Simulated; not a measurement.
# EuCd2P2 (P-3m1): the equilibrium volume, part 2 of 2

At what volume is EuCd2P2 (P-3m1) free of pressure?

DFT PBEsol, scalar-relativistic, plane waves, PAW. The steps go on from the part before.

### Step 3. Full relaxation

Input file input.yaml:

```yaml
crystal:
  lattice:
    - [4.3541468, 0.0, 0.0]
    - [-2.1770734, 3.77080174, 0.0]
    - [0.0, 0.0, 7.15631422]
  atoms:
    - { symbol: Cd, position: [0.6666666667, 0.3333333333, 0.36159118] }
    - { symbol: Cd, position: [0.3333333333, 0.6666666667, 0.63840882] }
    - { symbol: Eu, position: [0.0, 0.0, 0.0], spin: 7.44 }
    - { symbol: P, position: [0.6666666667, 0.3333333333, 0.75297234] }
    - { symbol: P, position: [0.3333333333, 0.6666666667, 0.24702766] }
basis:
  ecutwfc: 420
kpoints:
  mp_grid: { grid: [9, 9, 4] }
hamiltonian:
  xc: pbesol
scf:
  occupations: { method: gaussian, width: 0.05 }
  lower_state_search: "off"
output:
  forces: true
  stress: true
  eigenvalues: true
  populations: true
  hubbard: { sites: [{ species: Eu, l: f }] }
  write_density: true
  write_potential: true
  elf: true
  volumetric_format: npy
magnetization:
  spin_polarized: true
relax:
  adjacent_minimum: "off"
  f_tol: 0.005
  max_steps: 80
  cell: { stress_tol: 0.05 }
```

Launch:

```sh
$ dft run input.yaml --threads 8 --pin off --max-ram 14336MiB --backend cpu --events-out ev --progress --plain --runs-dir out
```

Standard output:

```text
Warning: RAYON_NUM_THREADS=8 ignored (pool sized by the plan → 8); use --threads N
Eu: projections on atomic orbitals take those of the free atom [Kr 4d10] 4f7 5s2 5p6 5d0 6s2, of charge +0.00 (hamiltonian.pseudopotentials.projection_atoms); the dataset's partial waves leave at most 1.0e-3 of an orbital's norm unspanned inside its sphere
Engine: dft, aarch64-unknown-linux-gnu
Pseudopotentials: kind: paw
Pseudopotential: Cd, paw, valence charge 20, recommended cutoff 420 eV (normal), Cd.paw
Pseudopotential: Eu, paw, valence charge 17, recommended cutoff 420 eV (normal), Eu.paw
Pseudopotential: P, paw, valence charge 5, recommended cutoff 420 eV (normal), P.paw
Functional definition: PBEsol
  exchange = pbesol_x
  correlation = pbesol_c
Crystal: 5 atoms, lattice volume = 117.497 Å³
Basis set: ecut = 420 eV, 2297 PW (Γ), exchange–correlation on 60×60×96 points (8 copies of the dense FFT grid, shifted against one another)
Bands: 45, of which v1, the nominal top of the filled ones, is band 34 counted from 1 (33 counted from 0)
Symmetry: 12 space group operations
Space group: P-3m1 (ITA 164), of the structure as read, at distance tolerance 4.9e-5 Å
Magnetic group: BNS 164.85 (UNI 1315), of the structure as read, at distance tolerance 4.9e-5 Å
k-points: 43 of 324
Non-local potential: Cd, projectors of the file, l = 0: 3, l = 1: 2, l = 2: 2, l = 3: 1
Non-local potential: Eu, projectors of the file, l = 0: 3, l = 1: 2, l = 2: 2, l = 3: 3
Non-local potential: P, projectors of the file, l = 0: 2, l = 1: 2, l = 2: 2
PAW form: soft (Blöchl's): semilocal exchange-correlation on the pseudo side does not see the compensation charge
PAW frozen core: Cd, regenerated for the run's functional, and the local potential with it (the file was generated under x = pbe(κ = 0.804, μ = 0.2195149727645171), c = pbe(β = 0.06672455060314922))
PAW frozen core: Eu, regenerated for the run's functional, and the local potential with it (the file was generated under x = pbe(κ = 0.804, μ = 0.2195149727645171), c = pbe(β = 0.06672455060314922))
PAW frozen core: P, regenerated for the run's functional, and the local potential with it (the file was generated under x = pbe(κ = 0.804, μ = 0.2195149727645171), c = pbe(β = 0.06672455060314922))
PAW one-centre angular grid: Cd, 590 points (default); XC on 64 Gauss nodes
PAW one-centre angular grid: Eu, 590 points (default); XC on 64 Gauss nodes
PAW one-centre angular grid: P, 110 points (default); XC on 64 Gauss nodes
Initial density: superposition of atomic densities (chi_scale 0.1, normalization cell)
Starting moments: Σ|m| = 7.44 μB on 1 of 5 sites
Initial wavefunctions: pseudopotential atomic-orbital guess
Functional: x = pbesol(κ = 0.804, μ = 0.12345679012345678), c = pbesol(β = 0.046)
SCF iter   1: F=—  HF=-26515.736409 eV  |F-HF|=—  |Δ(HF+E_count)|=         —  Δρ=1.84e-1 (↑1.84e-1 ↓1.34e-1)  dr2=1.07e1  dr2_m=2.67e1  M=7.000 μB ∫|m|=7.499 μB  β_m=1.00  ethr=3.10e-3  ⟨swp⟩=6.8  Hψ=14554  notcnv=0
preconditioner: auto → Resta (q_TF=auto, 2.484 Å⁻¹)  ε∞=7.3  [insulator: Δε(μ)=0.611 eV  Ē_g=9.573 eV  σ=0.050 eV  W_gap=1.00  n_scr=34 (ndim 8)  ℏωp=24.0 eV  f_vac=0.011  D(μ)=0.00/eV (n_scr^D=0)  ε∞_Penn≈7.3]
spin=Collinear: Resta preconditioning applied to the charge; magnetization (m = ρ↑ − ρ↓) channel mixes plain (no charge-response kernel on spin).
SCF iter   2: F=—  HF=-26508.925653 eV  |F-HF|=—  |Δ(HF+E_count)|=    6.81e0  Δρ=3.24e-2 (↑3.24e-2 ↓1.95e-2)  dr2=3.23e0  dr2_m=5.05e-1  M=7.000 μB ∫|m|=7.239 μB  β_m=1.00  ethr=3.10e-3  ⟨swp⟩=3.5  Hψ=9476  notcnv=0  defer=205
SCF iter   3: F=—  HF=-26511.061686 eV  |F-HF|=—  |Δ(HF+E_count)|=    2.14e0  Δρ=1.01e-2 (↑1.01e-2 ↓6.72e-3)  dr2=3.70e-1  dr2_m=2.17e-2  M=6.983 μB ∫|m|=7.114 μB  β_m=0.30  ethr=3.10e-3  ⟨swp⟩=3.4  Hψ=7621  notcnv=0  defer=238
SCF iter   4: F=—  HF=-26513.383623 eV  |F-HF|=—  |Δ(HF+E_count)|=    2.32e0  Δρ=1.21e-2 (↑1.21e-2 ↓5.45e-3)  dr2=3.18e-1  dr2_m=2.02e-2  M=7.000 μB ∫|m|=7.159 μB  β_m=1.00  ethr=5.52e-4  ⟨swp⟩=3.2  Hψ=7513  notcnv=0  defer=218
SCF iter   5: F=—  HF=-26514.713420 eV  |F-HF|=—  |Δ(HF+E_count)|=    1.33e0  Δρ=4.31e-3 (↑4.31e-3 ↓3.52e-3)  dr2=3.32e-2  dr2_m=8.57e-3  M=6.976 μB ∫|m|=7.087 μB  β_m=0.30  ethr=4.74e-4  ⟨swp⟩=3.8  Hψ=8433  notcnv=0  defer=244
SCF iter   6: F=—  HF=-26515.279341 eV  |F-HF|=—  |Δ(HF+E_count)|=   5.66e-1  Δρ=8.69e-3 (↑8.69e-3 ↓2.05e-3)  dr2=6.27e-2  dr2_m=2.88e-2  M=6.972 μB ∫|m|=7.071 μB  β_m=0.30  ethr=4.95e-5  ⟨swp⟩=3.0  Hψ=7529  notcnv=0  defer=251
SCF iter   7: F=—  HF=-26515.533407 eV  |F-HF|=—  |Δ(HF+E_count)|=   2.54e-1  Δρ=2.84e-3 (↑2.84e-3 ↓2.10e-3)  dr2=2.09e-2  dr2_m=1.53e-3  M=6.985 μB ∫|m|=7.107 μB  β_m=1.00  ethr=4.95e-5  ⟨swp⟩=2.9  Hψ=6931  notcnv=0  defer=253
SCF iter   8: F=—  HF=-26515.665054 eV  |F-HF|=—  |Δ(HF+E_count)|=   1.32e-1  Δρ=3.45e-3 (↑3.45e-3 ↓6.58e-4)  dr2=1.07e-2  dr2_m=4.27e-3  M=6.975 μB ∫|m|=7.085 μB  β_m=0.30  ethr=3.11e-5  ⟨swp⟩=2.9  Hψ=7455  notcnv=0  defer=261
SCF iter   9: F=—  HF=-26515.716284 eV  |F-HF|=—  |Δ(HF+E_count)|=   5.12e-2  Δρ=2.23e-3 (↑2.23e-3 ↓7.82e-4)  dr2=9.71e-3  dr2_m=8.61e-4  M=6.983 μB ∫|m|=7.105 μB  β_m=1.00  ethr=1.60e-5  ⟨swp⟩=2.5  Hψ=5930  notcnv=0  defer=266
SCF iter  10: F=—  HF=-26515.743442 eV  |F-HF|=—  |Δ(HF+E_count)|=   2.72e-2  Δρ=4.36e-4 (↑4.36e-4 ↓3.45e-4)  dr2=2.67e-5  dr2_m=1.59e-4  M=6.977 μB ∫|m|=7.096 μB  β_m=0.30  ethr=1.45e-5  ⟨swp⟩=2.6  Hψ=6565  notcnv=0  defer=266
SCF iter  11: F=—  HF=-26515.754734 eV  |F-HF|=—  |Δ(HF+E_count)|=   1.13e-2  Δρ=3.94e-4 (↑3.94e-4 ↓3.57e-4)  dr2=4.54e-4  dr2_m=5.37e-5  M=6.978 μB ∫|m|=7.098 μB  β_m=1.00  ethr=3.98e-8  ⟨swp⟩=3.1  Hψ=8192  notcnv=0  defer=265
SCF iter  12: F=—  HF=-26515.760844 eV  |F-HF|=—  |Δ(HF+E_count)|=   6.11e-3  Δρ=1.27e-3 (↑1.27e-3 ↓7.07e-5)  dr2=1.71e-3  dr2_m=4.76e-4  M=6.976 μB ∫|m|=7.094 μB  β_m=0.30  ethr=3.98e-8  ⟨swp⟩=3.0  Hψ=7713  notcnv=0  defer=265
SCF iter  13: F=—  HF=-26515.763247 eV  |F-HF|=—  |Δ(HF+E_count)|=   2.40e-3  Δρ=7.06e-5 (↑7.06e-5 ↓7.02e-5)  dr2=4.56e-6  dr2_m=4.37e-6  M=6.977 μB ∫|m|=7.098 μB  β_m=1.00  ethr=3.98e-8  ⟨swp⟩=3.0  Hψ=6819  notcnv=0  defer=264
SCF iter  14: F=—  HF=-26515.764605 eV  |F-HF|=—  |Δ(HF+E_count)|=   1.36e-3  Δρ=4.33e-5 (↑2.30e-5 ↓4.33e-5)  dr2=8.79e-7  dr2_m=1.09e-6  M=6.977 μB ∫|m|=7.098 μB  β_m=1.00  ethr=6.80e-9  ⟨swp⟩=3.0  Hψ=6647  notcnv=0  defer=264
SCF iter  15: F=—  HF=-26515.765313 eV  |F-HF|=—  |Δ(HF+E_count)|=   7.08e-4  Δρ=2.45e-4 (↑2.45e-4 ↓2.15e-5)  dr2=6.11e-5  dr2_m=1.88e-5  M=6.977 μB ∫|m|=7.098 μB  β_m=0.30  ethr=1.31e-9  ⟨swp⟩=3.1  Hψ=7823  notcnv=0  defer=264
Mixer restart at iter 15: flushing history
spin-set hold released at iteration 15 (settled: charge residual and site-moment steps within their bounds): the magnetisation degrees of freedom join the quasi-Newton model from the next iteration; the mixer history was flushed
SCF iter  16: F=—  HF=-26515.765634 eV  |F-HF|=—  |Δ(HF+E_count)|=   3.21e-4  Δρ=1.93e-4 (↑1.93e-4 ↓3.77e-5)  dr2=5.76e-5  dr2_m=7.40e-6  M=6.978 μB ∫|m|=7.099 μB  β_m=0.65  ethr=1.31e-9  ⟨swp⟩=3.1  Hψ=7052  notcnv=0  defer=264
SCF iter  17: F=—  HF=-26515.765919 eV  |F-HF|=—  |Δ(HF+E_count)|=   2.85e-4  Δρ=3.36e-4 (↑3.36e-4 ↓3.56e-5)  dr2=1.09e-4  dr2_m=3.68e-5  M=6.977 μB ∫|m|=7.097 μB  β_m=0.65  ethr=1.31e-9  ⟨swp⟩=3.3  Hψ=8554  notcnv=0  defer=264
SCF iter  18: F=—  HF=-26515.765960 eV  |F-HF|=—  |Δ(HF+E_count)|=   4.05e-5  Δρ=9.20e-5 (↑9.20e-5 ↓1.71e-5)  dr2=6.87e-6  dr2_m=3.15e-6  M=6.977 μB ∫|m|=7.098 μB  β_m=0.82  ethr=1.31e-9  ⟨swp⟩=3.0  Hψ=6352  notcnv=0  defer=264
iter 19 did not close the SCF: its close was put off until two iterations running show no level that it waits for move by more than its bar (scf_convergence_deferred on its scf_iter line)
SCF iter  19: F=-26515.765963 eV  HF=-26515.765963 eV  |F-HF|=5.65e-9  |Δ(HF+E_count)|=   3.71e-6  Δρ=1.49e-6 (↑1.49e-6 ↓9.29e-7)  dr2=5.05e-9  dr2_m=4.72e-10  M=6.977 μB ∫|m|=7.098 μB  β_m=0.78  ethr=1.49e-10  ⟨swp⟩=18.1  Hψ=34465  notcnv=0
iter 20 did not close the SCF: its close was put off until two iterations running show no level that it waits for move by more than its bar (scf_convergence_deferred on its scf_iter line)
SCF iter  20: F=-26515.765963 eV  HF=-26515.765963 eV  |F-HF|=2.12e-9  |Δ(HF+E_count)|=  6.18e-10  Δρ=1.33e-6 (↑1.33e-6 ↓4.32e-7)  dr2=2.89e-9  dr2_m=3.85e-10  M=6.977 μB ∫|m|=7.098 μB  β_m=0.89  ethr=7.54e-12  ⟨swp⟩=5.6  Hψ=21207  notcnv=0
SCF iter  21: F=-26515.765963 eV  HF=-26515.765963 eV  |F-HF|=2.04e-9  |Δ(HF+E_count)|=  2.11e-10  Δρ=1.20e-6 (↑1.20e-6 ↓2.26e-7)  dr2=1.91e-9  dr2_m=3.39e-10  M=6.977 μB ∫|m|=7.098 μB  ethr=4.31e-12  ⟨swp⟩=5.3  Hψ=20359  notcnv=0
SCF 1 converged in 21 iterations: F = -26515.765963 eV  dr2 = 1.91e-9
relax step   1: F+E_penalty+E_count = -26515.76596343 eV  Δ(F+E_penalty+E_count) = +0.000e0 eV  max|allowed force component| = 4.078e-2 eV/Å  Δτ_max = 0.0000 Å  P = -3.488 GPa  Ω = 117.497 Å³  (21 SCF iters, dr2 threshold 1.00e-7 eV, accepted)
[... 25 lines left out ...]
relax step   2: F+E_penalty+E_count = -26515.84156193 eV  Δ(F+E_penalty+E_count) = -7.560e-2 eV  max|allowed force component| = 1.528e-1 eV/Å  Δτ_max = 0.0527 Å  P = +1.673 GPa  Ω = 107.351 Å³  energy of the carried Pulay correction = +3.418e-3 eV  (12 SCF iters, dr2 threshold 5.00e-7 eV, accepted)
[... 16 lines left out ...]
relax step   3: F+E_penalty+E_count = -26515.85794599 eV  Δ(F+E_penalty+E_count) = -1.638e-2 eV  max|allowed force component| = 3.288e-2 eV/Å  Δτ_max = 0.0330 Å  P = -0.261 GPa  Ω = 110.353 Å³  energy of the carried Pulay correction = +2.374e-3 eV  (10 SCF iters, dr2 threshold 5.00e-7 eV, accepted)
[... 11 lines left out ...]
relax step   4: F+E_penalty+E_count = -26515.85848283 eV  Δ(F+E_penalty+E_count) = -5.368e-4 eV  max|allowed force component| = 9.722e-3 eV/Å  Δτ_max = 0.0030 Å  P = -0.048 GPa  Ω = 110.053 Å³  energy of the carried Pulay correction = +2.478e-3 eV  (6 SCF iters, dr2 threshold 2.22e-7 eV, accepted)
[... 11 lines left out ...]
relax step   5: F+E_penalty+E_count = -26515.85854453 eV  Δ(F+E_penalty+E_count) = -6.169e-5 eV  max|allowed force component| = 6.076e-4 eV/Å  Δτ_max = 0.0022 Å  P = -0.002 GPa  Ω = 109.990 Å³  energy of the carried Pulay correction = +2.499e-3 eV  (6 SCF iters, dr2 threshold 1.03e-8 eV, accepted)
[... 13 lines left out ...]
relax step   6: F+E_penalty+E_count = -26515.85621135 eV  Δ(F+E_penalty+E_count) = +2.333e-3 eV  max|allowed force component| = 2.911e-4 eV/Å  Δτ_max = 0.0000 Å  P = -0.009 GPa  Ω = 109.990 Å³  stress off target by 1.88e-2 GPa  SCF on the basis re-selected at this cell (its energy is not comparable with the rows above)  (8 SCF iters)
basis re-selected at this cell: Δ(F+E_penalty+E_count) = +2.333e-3 eV, ΔP = -0.007 GPa vs the last step (what re-selecting the basis moved, of the pressure what is left beyond the Pulay correction that the steps carried, after the strain that the cell walked since its last selection, with what the two solves' SCF thresholds leave and, on support functions, any second-order correction that the steps lacked; it is no measure of the basis error at this ecutwfc). This SCF's stress stands 1.88e-2 GPa from its target on what of the cell is left free (relax.cell.stress_tol is 5.00e-2 GPa) and its largest allowed force component is 2.91e-4 eV/Å (relax.f_tol is 5.00e-3 eV/Å): within both
SCF converged after 8 iterations
Magnetization: 6.9990 μB (36.9995 up, 30.0005 down)
Absolute magnetization: 7.1095 μB (∫|ρ↑−ρ↓|, with the PAW one-centre terms)
Spin contamination: 0.0163 ħ² per cell (⟨S²⟩ above its minimum at these occupations)
Per-site moments (μB) at R_I (Å): [(0.006128399128404765, 1.0750637900886382), (0.006128399128404756, 1.0750637900886382), (6.728494758485329, 1.2311275860539055), (-0.016904527780261056, 1.0750637900886382), (-0.016904527780261094, 1.0750637900886382)]
Free energy (F): -26515.856211 eV
Harris-Foulkes:  -26515.856211 eV  (|F-HF|=7.28e-12)
Internal energy: -26515.855187 eV  (E = F + TS)
E sigma→0 (E₀):  -26515.855699 eV
Entropy (-TS):   -0.001024 eV (-0.205 meV/atom)
Fermi energy:    12.236368 eV
--- Per-component energies (eV) ---
  E_band       = -839.438625
  E_kinetic    = 1505.787764
  E_local      = -9206.955051  (includes V_loc(G=0)·N_el)
  E_nonlocal   = 611.435225
  E_hartree    = 4166.488733
  E_xc         = -652.460302
  E_vxc        = -770.604158  (∫ρ·V_xc dr)
  E_paw        = -15419.219532  (= ΣΔE_a)
  E_vpaw       = -1312.080153  (= ΣTr[D̂ρ^β])
  E_aug_tail   = 0.000028  (compensation charges beyond the density's cutoff)
  E_ewald      = -7522.294994
  E_core_change = 1.362943  (= ΣΔE_core)
  E_smearing   = -0.001024  (= −TS)
  E_closure    = 0.000000  (closes the sum)
  Σ components = -26515.856211   (vs F -26515.856211, Δ=0.00e0)
--- Forces (eV/Å), atoms counted from 1 ---
  atom   1  Cd     0.00000000    -0.00000000     0.00028230
  atom   2  Cd    -0.00000000     0.00000000    -0.00028230
  atom   3  Eu    -0.00000000     0.00000000     0.00000000
  atom   4  P      0.00000000    -0.00000000    -0.00029108
  atom   5  P      0.00000000     0.00000000     0.00029108
  max |Σ_I F_I| component: 5.42e-20 eV/Å
--- Stress (GPa, compression-positive) ---
       -0.003747      -0.000000      -0.000000
        0.000000      -0.003747      -0.000000
       -0.000000      -0.000000      -0.018842
  P = ⅓ Tr σ = -0.0088 GPa (-0.088 kbar)
--- Band table (eV; the first three rows and the last of 86) ---
  k-point 0 ↑: bands = ["-91.1315", "-91.1301", "-52.2264", "-52.2231", "-52.2231", "-52.2173", "-52.2160", "-52.2160", "-29.1158", "-8.0445", "-7.8597", "-7.8597", "0.0991", "0.8443", "2.3978", "2.3978", "2.4252", "2.4252", "2.7956", "2.7956", "2.9647", "3.1521", "3.1521", "3.3178", "6.2378", "9.6873", "9.6873", "10.6951", "10.9087", "10.9087", "11.8161", "11.8932", "11.8932", "11.9635", "12.1339", "12.3571", "12.3785", "12.3785", "12.6121", "13.2826", "13.4972", "13.4972", "14.9320", "14.9320", "16.1172"]
[... 3 lines left out ...]
--- Relaxed structure (5 steps of the walk, 5 accepted, 1 SCFs on fresh bases) ---
  F+E_penalty+E_count = -26515.85621135 eV   max|allowed force component| = 2.911e-4 eV/Å   (the final SCF, on the basis selected at the relaxed cell)
  cell:  # Å, volume = 109.9898 Å³
    - [4.282247638971361, 0.0, -4.565659954923925e-34]
    - [-2.1411238194856805, 3.7085352406451317, -7.383123701314263e-33]
    - [-7.5039493987054374e-34, -1.4445102592507967e-32, 6.925934025846451]
  atoms:
    - { symbol: Cd, position: [0.6666666666666665, 0.33333333333333326, 0.3604324339146107] }
    - { symbol: Cd, position: [0.33333333333333326, 0.6666666666666665, 0.6395675660853893] }
    - { symbol: Eu, position: [8.632187200786618e-35, 3.404987545579265e-35, 1.9392367888248564e-19] }
    - { symbol: P, position: [0.6666666666666665, 0.33333333333333326, 0.7586137037636754] }
    - { symbol: P, position: [0.33333333333333326, 0.6666666666666665, 0.2413862962363246] }
--- Löwdin populations: 5 sites ---
  site symbol       q [e]    m [muB]
     0     Cd     18.7559     0.0098
     1     Cd     18.7559     0.0098
     2     Eu     17.2579     7.0188
     3      P      5.8633    -0.0373
     4      P      5.8633    -0.0373
  spilling = 0.007517 (of n_electrons = 67.000000)
--- Occupation matrices: 1 shell (Löwdin-built; ε = 2.00e-2, provisional) ---
  Eu2 f_4F: site group D3d (-3m)
  Eu2 f_4F up     Tr n = 6.8379  λ = 0.960 0.960 0.963 0.986 0.989 0.989 0.990  [3× y(3x2-y2) 0.32 Eu(0.67) | 4× x(x2-3y2) 0.25 Eu(0.50)]
  Eu2 f_4F dn     Tr n = 0.0423  λ = 0.001 0.004 0.005 0.005 0.009 0.009 0.009  [7× z3 0.14 Eu(0.57)]
  Tr n, λ and their labels are of the run-group-symmetrised matrices; stabiliser: 12 of 24 elements of G0×{1,Θ} (closed), max defect 4.7e-15 at τ = 4.2e-3
```

Run time: 37 s. Hardware: 8 threads of Arm Neoverse V2, shared host; peak memory 0.8 GiB.

How the relaxation went:

```
step  energy from step 1 (meV/atom)  largest force component (eV/Å)  pressure (GPa)  volume (Å³/atom)
   1                            0.0                           0.041           -3.49            23.499
   2                          -15.1                           0.153            1.67            21.470
   3                          -18.4                           0.033           -0.26            22.071
   4                          -18.5                           0.010           -0.05            22.011
   5                          -18.5                           0.001            0.00            21.998
   6                          -18.0                           0.000           -0.01            21.998
```

Step 1 is the start. Step 6 repeats the geometry before it on a plane-wave basis chosen anew for the final cell, which shifts the energy by +0.5 meV/atom. The run keeps the 12 symmetry operations that it found, so it can't reach a distortion that breaks them.

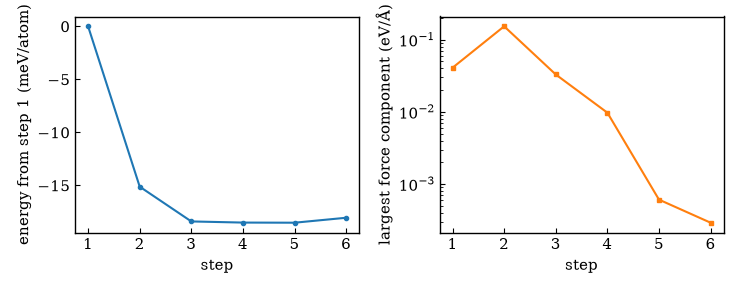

Energy and largest force along the relaxation.

In short: volume 21.998 Å³/atom, pressure -0.01 GPa, no gap, spin moments in the atoms' spheres Eu 6.73 μB.

### Step 4. The cell, before and after

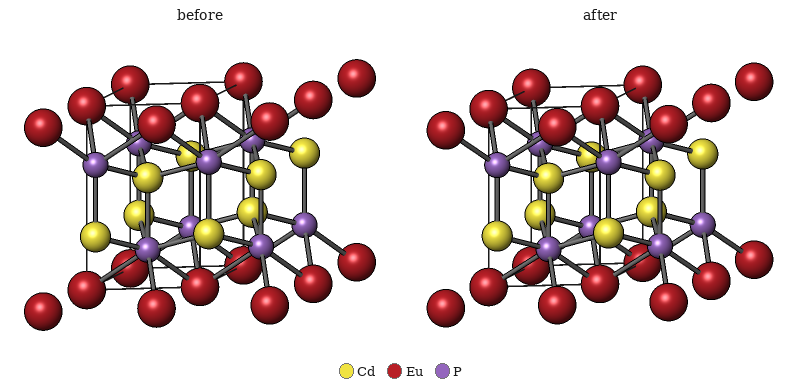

The structure before (left) and after (right), at one scale.

The cell before and after:

| cell as typed | before | after | change |
| --- | --- | --- | --- |
| a (Å) | 4.354 | 4.282 | -1.7 % |
| b (Å) | 4.354 | 4.282 | -1.7 % |
| c (Å) | 7.156 | 6.926 | -3.2 % |
| volume (Å³/atom) | 23.499 | 21.998 | -6.4 % |
| shortest distance (Å) | 2.644 | 2.606 | -1.4 % |
| space group | P-3m1 | P-3m1 | same |

### Step 5. Results

This closing draws on all 2 parts. Changes of volume or cell count from the first structure of part 1.

| quantity | value |
| --- | --- |
| volume | 21.998 Å³/atom |
| pressure | -0.01 GPa |
| conventional cell | a = 4.282 Å, b = 4.282 Å, c = 6.926 Å, α = 90.00°, β = 90.00°, γ = 120.00° |
| gap on the mesh | none (metal) |
| spin moments in spheres | Eu 6.73 μB |

In words: Over the 2 runs shown the cell moved from 23.50 to 22.00 Å³/atom, a change of -6.4 %, where the pressure is zero within 0.01 GPa. No U acts on the 4f shell, so its levels can lie too near the Fermi level. Spin–orbit coupling is left out, though the cell holds Eu; it splits the 4f levels.
